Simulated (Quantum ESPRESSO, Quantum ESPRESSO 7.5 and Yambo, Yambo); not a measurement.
# InF3 (R-3c): one start, several treatments of the self-energy

Aim: compare treatments of exchange, screening and correlation for the gap of InF3 (R-3c).

Calculated with Quantum ESPRESSO 7.5 and Yambo 5.3.0; LDA and many-body steps on it, plane waves.

## 1. The structure

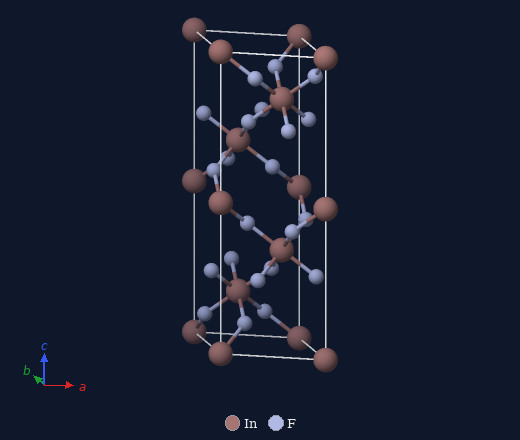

The starting structure, seen slightly off an axis (indium brown, fluorine light blue). This picture shows the conventional cell, with its axes. Bonds to atoms that aren't drawn are left out. Some periodic images of atoms are drawn too.

The cell and positions are those that the Materials Project relaxed with its own functionals (PBE, PBE+U or r2SCAN), kept fixed.

## 2. Empty states on the mesh, 4×4×4 mesh, 265 bands

This step: Quantum ESPRESSO 7.5; DFT, LDA, plane waves, norm-conserving pseudopotentials.

The sums over transitions need many empty states on a uniform mesh; this step solves for them.

Input file pw.in:

```
&control
  calculation = 'nscf'
  prefix = 'x'
  outdir = 'o'
  pseudo_dir = 'pseudo'
/
&system
  ibrav = 0
  nat = 8
  ntyp = 2
  ecutwfc = 80.0
  nbnd = 265
  force_symmorphic = .true.
/
&electrons
  conv_thr = 1e-9
  electron_maxstep = 80
  diago_full_acc = .true.
  diago_thr_init = 5e-6
/
ATOMIC_SPECIES
  In 114.82 In.upf
  F 18.998 F.upf
CELL_PARAMETERS angstrom
  2.6021411829 1.5023469124 4.9075061345
  -2.6021411829 1.5023469124 4.9075061345
  0.0000000000 -3.0046938249 4.9075061345
ATOMIC_POSITIONS crystal
  In 0.5000000000 0.5000000000 0.5000000000
  In 0.0000000000 0.0000000000 0.0000000000
  F 0.3957092200 0.7500000000 0.1042907800
  F 0.7500000000 0.1042907800 0.3957092200
  F 0.8957092200 0.6042907800 0.2500000000
  F 0.2500000000 0.8957092200 0.6042907800
  F 0.6042907800 0.2500000000 0.8957092200
  F 0.1042907800 0.3957092200 0.7500000000
K_POINTS automatic
  4 4 4 0 0 0
```

Launch:

```console
$ OMP_NUM_THREADS=1 mpirun -n 4 pw.x -nk 4 -in pw.in > pw.out
```

The log of the run:

```text
Program PWSCF v.7.5 starts

     This program is part of the open-source Quantum ESPRESSO suite
     for quantum simulation of materials; please cite
         "P. Giannozzi et al., J. Phys.:Condens. Matter 21 395502 (2009);
         "P. Giannozzi et al., J. Phys.:Condens. Matter 29 465901 (2017);
         "P. Giannozzi et al., J. Chem. Phys. 152 154105 (2020);
     in publications or presentations arising from this work. More details at

     Atomic positions and unit cell read from directory:
     o/x.save/

     Message from routine setup:
[...]
-108.5499-108.5499 -67.1691 -67.1691 -67.1691 -67.1691 -67.1509 -67.1509
[...]
30.5619  30.5619  31.6013  31.6013  32.9200  32.9200  33.4591  33.4591
     [... 22 further rows ...]
    88.4922  88.4922  89.0400  89.0400  89.9265  89.9265  90.1765  90.1765
    90.4928

          k =-0.2764-0.1596 0.1954 (  9370 PWs)   bands (ev):

     [... further k-points ...]

     highest occupied, lowest unoccupied level (ev):     2.3935    6.4029

     XML data file, pseudopotentials, collected wavefunctions

=------------------------------------------------------------------------------=
   JOB DONE.
=------------------------------------------------------------------------------=
```

It took 92 s on 4 MPI ranks of Arm Neoverse V2, shared host; peak memory 1.1 GiB.

Numbers from this step:

- gap: 4.009 eV
- k of the valence top: 0, -0.5, -0.5
- k of the conduction bottom: 0, 0, 0
- least direct gap: 4.042 eV
- k points computed: 14
- lowest point of the top converged band, above the valence top: 88.0993 eV

On this mesh the gap is 4.009 eV.

The density comes from a self-consistent run that is not shown.

## 3. Conversion and set-up

This step: Yambo 5.3.0; conversion and set-up on LDA, plane waves, norm-conserving pseudopotentials.

The states are converted to the many-body program's format and the q mesh is built.

Launch:

```console
$ (cd o/x.save; p2y > p2y.log; mv SAVE ../..); yambo > setup.log
```

The log of the run:

```text
 Yambo, version 5.3.0

 [02] CORE Variables Setup
 =========================

  [02.01] Unit cells
  ==================

  Cell kind             :  Unknown
  Atoms in the cell     :  In  F
  number of In atoms    :  2
  number of F  atoms    :   6

  List of atomic masses
  Mass of In    :  114.8200
  Mass of F     :  18.99800

  List of atomic coordinates    : [cc]
  In1       :   0.0000     -0.94486E-10   13.911      order 1
  In2       :  0.000000  0.000000  0.000000  order 2
  F1       :  -1.74217   2.66053  11.59230  order 3
[...]
Q [ 1]         [rlu]:  0.000000  0.000000  0.000000
 Q [ 2]         [rlu]: -0.34882E-16 -0.34882E-16  0.25000
 Q [ 3]         [rlu]:  0.49282E-16  0.49282E-16 -0.50000
[...]
Q [ 8]         [rlu]:  0.250000  0.250000  0.250000
 Q [ 9]         [rlu]:  0.250000  0.250000  0.500000
 Q [10]         [rlu]:  0.250000  0.250000 -0.250000
 Q [11]         [rlu]:  0.250000  0.500000  0.500000
 Q [12]         [rlu]:  0.250000  0.500000  0.750000
 Q [13]         [rlu]: -0.500000 -0.500000 -0.500000
 Q [14]         [rlu]: -0.25000     -0.16429E-15 -0.50000

  [03.01] X indexes
  =================

   [03.01.01] Sigma indexes
   ========================

 [06] Game Over & Game summary
```

## 4. G0W0, Godby-Needs plasmon pole

G0W0 replaces the xc potential by the self-energy, built once from these orbitals. Only a window of levels is corrected, while the sums run over the empty bands that the input names.

This step: G0W0 on LDA, plane waves, norm-conserving pseudopotentials.

Input file gw2.in:

```
HF_and_locXC
gw0
dyson
ppa
em1d
rim_cut
RandQpts= 1000000
RandGvec= 1 RL
EXXRLvcs= 80 Ry
VXCRLvcs= 320 Ry
Chimod= "HARTREE"
% BndsRnXp
 1 | 133 |
%
NGsBlkXp= 7 Ry
% LongDrXp
 1 | 1 | 1 |
%
% GbndRnge
 1 | 133 |
%
DysSolver= "n"
ExtendOut
PPAPntXp= 27.21138 eV
% QPkrange
 7 | 7 | 41 | 44 |
 1 | 1 | 41 | 44 |
%
```

Launch:

```console
$ OMP_NUM_THREADS=2 mpirun -n 2 yambo -F gw2.in -J gw2 -C gw2 > gw2.log
```

The log of the run:

```text
 Yambo, version 5.3.0

 [02] CORE Variables Setup
 =========================

  [... cell, symmetries and grids as in the set-up ...]

  [02.05] Energies & Occupations
  ==============================

  [X] === General ===
  [X] Electronic Temperature                        :  0.000000  0.000000 [eV K]
  [X] Bosonic    Temperature                        :  0.000000  0.000000 [eV K]
  [X] Finite Temperature mode                       : no
  [X] El. density                                   :  0.72974E+24 [cm-3]
  [X] Fermi Level                                   :  2.393526 [eV]

  [X] === Gaps and Widths ===
  [X] Conduction Band Min                           :  4.009337 [eV]
  [X] Valence Band Max                              :  0.000000 [eV]
  [X] Filled Bands                                  :   42
  [X] Empty Bands                                   :   43  265
  [X] Direct Gap                                    :  4.041772 [eV]
  [X] Direct Gap localized at k                     :  1
  [X] Indirect Gap                                  :  4.009337 [eV]
  [X] Indirect Gap between kpts                     :   7   1
  [X] Last valence band width                       :  0.129179 [eV]
  [X] 1st conduction band width                     :  3.087633 [eV]

 [03] Transferred momenta grid and indexing
 ==========================================

 IBZ Q-points                                      :  14
 BZ  Q-points                                      :   64

 K/Q-points units:
 rlu = crystal or reduced units; cc = cartesian coordinates; iku = interal k-units

 Q [ 1]         [rlu]:  0.000000  0.000000  0.000000
 Q [ 2]         [rlu]: -0.34882E-16 -0.34882E-16  0.25000
 Q [ 3]         [rlu]:  0.49282E-16  0.49282E-16 -0.50000
 Q [ 4]         [rlu]:  0.18461E-16  0.25000      0.25000
 Q [ 5]         [rlu]:  0.15108E-15  0.25000      0.50000
 Q [ 6]         [rlu]:  0.74563E-16  0.25000     -0.25000
 Q [ 7]         [rlu]: -0.36922E-16 -0.50000     -0.50000
 Q [ 8]         [rlu]:  0.250000  0.250000  0.250000
 Q [ 9]         [rlu]:  0.250000  0.250000  0.500000
 Q [10]         [rlu]:  0.250000  0.250000 -0.250000
 Q [11]         [rlu]:  0.250000  0.500000  0.500000
 Q [12]         [rlu]:  0.250000  0.500000  0.750000
 Q [13]         [rlu]: -0.500000 -0.500000 -0.500000
 Q [14]         [rlu]: -0.25000     -0.16429E-15 -0.50000

 [04] Coloumb potential Random Integration (RIM)
 ===============================================

  [04.01] RIM initialization
  ==========================

  * Diagonal components only detected *

  8 x (sBL volume)        :  0.039915 [a.u.]
  sBZ random points       :  1000000
  Points outside the sBZ  :   7988742
  RL volume               :  0.319323 [a.u.]
  Integrated volume       :  0.319773 [a.u.]

  [04.02] RIM integrals
  =====================

  Gamma point sphere radius             :  0.061991 [a.u.]
  Points outside the sphere             :   799652
  [Int_sBZ(q=0) 1/q^2]*(Vol_sBZ)^(-1/3) =:  7.753065
                                 should be <:  7.795600

  Summary of Coulomb integrals for non-metallic bands |Q|[au] RIM/Bare

  Q [1] 0.100000E-4 0.994544 * Q [8] 0.169379 1.028176
  Q [2] 0.192878 1.076558 * Q [4] 0.216252 1.066047
  Q [9] 0.291577 1.024101 * Q [6] 0.319441 1.030907
  Q [11] 0.337204 1.016845 * Q [13] 0.338758 1.010690
  Q [5] 0.361568 1.021448 * Q [14] 0.361568 1.021767
  Q [10] 0.373154 1.022739 * Q [3] 0.385755 1.020169
  Q [7] 0.432504 1.015207 * Q [12] 0.465617 1.010633

 [WARNING] [Xp] User bands 1-133 break level degeneracy

 [05] Dipoles
 ============

  [05.01] Setup: observables and procedures
  =========================================

  [WARNING] [x,Vnl] slows the Dipoles computation. To neglect it rename the ns.kb_pp file

 [06] Dynamic Dielectric Matrix (PPA)
 ====================================

 [WR./gw2//ndb.pp]---------------------------------------------------------------
  Brillouin Zone Q/K grids (IBZ/BZ)                :   14   64   14   64
  RL vectors                                       :  11327 [WF]
  Coulomb cutoff potential                         : none
  Electronic Temperature                           :  0.000000 [K]
  Bosonic    Temperature                           :  0.000000 [K]
  PPA    diel. fun.  energies                      : Slater exchange(X)+Perdew & Wang(C)
  wavefunctions                                    : Slater exchange(X)+Perdew & Wang(C)
  Global Gauge                                     : length
  X matrix size                                    :  253
  X band range                                     :    1  133
  X e/h energy range                               : -1.000000 -1.000000 [eV]
  X Time ordering                                  : R
  X Hxc Kernel                                     : HARTREE
  X Drude frequency                                :  0.000000  0.000000
  X poles                                          :  100.0000 [o/o]
  RL vectors in the sum                            :  11327
  [r,Vnl] included                                 : yes
  Field direction                                  :  0.577350E-5  0.577350E-5  0.577350E-5
  BZ energy Double Grid                            : no
  BZ energy DbGd points                            : 0
  BZ Q point size factor                           : -1.000000
  X Optical Averaged directions                    : none

 [07] Local Exchange-Correlation + Non-Local Fock
 ================================================

 [VXC] Plane waves :   74873
 [EXS] Plane waves :   9339

 QP @ state[ 1 ] K range:  1  1
 QP @ state[ 1 ] b range:   41   44
 QP @ state[ 2 ] K range:   7   7
 QP @ state[ 2 ] b range:   41   44

 [xc] Functional : Slater exchange(X)+Perdew & Wang(C)
 [xc] LIBXC used to calculate xc functional
  PP Number of Atomic Species                      :  2
  NLCC RL compoments                               :   74873
  PP Number of Atomic Species                      :  2
  NLCC RL compoments                               :   74873

 [xc] E_xc :  -59.69010 [Ha]
      E_xc :  -119.3802 [Ry]

  Local XC kind (lXC) : Slater exchange(X)+Perdew & Wang(C)
  Non-Local XC kind (nlXC) : Hartree-Fock

  Corrections @ K [1] :  [eV]
 <41|nlXC|41> = -30.71631  0.29348E-17 <41|lXC|41> = -22.75048 -0.37763E-15
 <42|nlXC|42> = -30.71631 -0.23130E-16 <42|lXC|42> = -22.75048  0.13723E-31
 <43|nlXC|43> = -10.34929  0.11475E-18 <43|lXC|43> = -15.00348  0.70805E-16
 <44|nlXC|44> = -13.25180  0.53891E-18 <44|lXC|44> = -19.92570 -0.37756E-15

  Corrections @ K [7] :  [eV]
 <41|nlXC|41> = -30.87888 -0.19376E-16 <41|lXC|41> = -23.60424  0.18882E-15
 <42|nlXC|42> = -30.81237  0.80492E-17 <42|lXC|42> = -22.91541  0.94408E-16
 <43|nlXC|43> = -12.86166  0.90957E-18 <43|lXC|43> = -18.19567 -0.18884E-15
 <44|nlXC|44> = -13.06259 -0.84650E-18 <44|lXC|44> = -19.12037  0.18885E-15

 [08] Dyson equation: Newton solver
 ==================================

  [08.01] G0W0 (W PPA)
  ====================

  [  GW  ] Bands range     :    1  133
  [GW/PPA] G damping       :  0.100000 [eV]

  QP @ state[ 1 ] K range:  1  1
  QP @ state[ 1 ] b range:   41   44
  QP @ state[ 2 ] K range:   7   7
  QP @ state[ 2 ] b range:   41   44

   Sc/G bands                                       :    1  133
   Sc/G damping                                     :  0.100000 ev
   Sc bands terminator                              : no
   Sx RL components                                 :   9339

   QP @ state[ 1 ] K range                          :  1  1
   QP @ state[ 1 ] b range                          :   41   44
   QP @ state[ 2 ] K range                          :   7   7
   QP @ state[ 2 ] b range                          :   41   44
   GF energies kind                                 : Slater exchange(X)+Perdew & Wang(C)
   GF WF`s kind                                     : Slater exchange(X)+Perdew & Wang(C)
   Xs energies kind                                 : Slater exchange(X)+Perdew & Wang(C)
   Xs WF`s kind                                     : Slater exchange(X)+Perdew & Wang(C)

 [11] Game Over & Game summary
```

Numbers from this step:

```yaml
g0w0_gap_on_the_points_computed: 7.798 eV
starting_gap_on_the_mesh: 4.009 eV
k_of_the_valence_top: 0, -0.5, -0.5
k_of_the_conduction_bottom: 0, 0, 0
least_direct_g0w0_gap_on_the_computed_points: 7.847 eV
z_at_the_valence_top: 0.7980
z_at_the_conduction_bottom: 0.8692
```

The gap on the mesh goes from 4.01 eV to 7.80 eV, a correction of +3.79 eV.

[end of part 1 of 2]

[Paths, hosts, dates, memory and timing lines, banners, echoed tables and standing remarks are left out of the program output.]

[Logs are printed without paths, hosts, clocks, repeated set-up lines and the standing remarks that a program may print on its own settings, such as how far it seeks lower states.]

[Runs of the session that timed out or met a known fault of the program may be left out.]

[Hosts, paths, dates, database ids (printed as entryN), source tags and the programs' standing remarks are cut or masked in the printed files.]
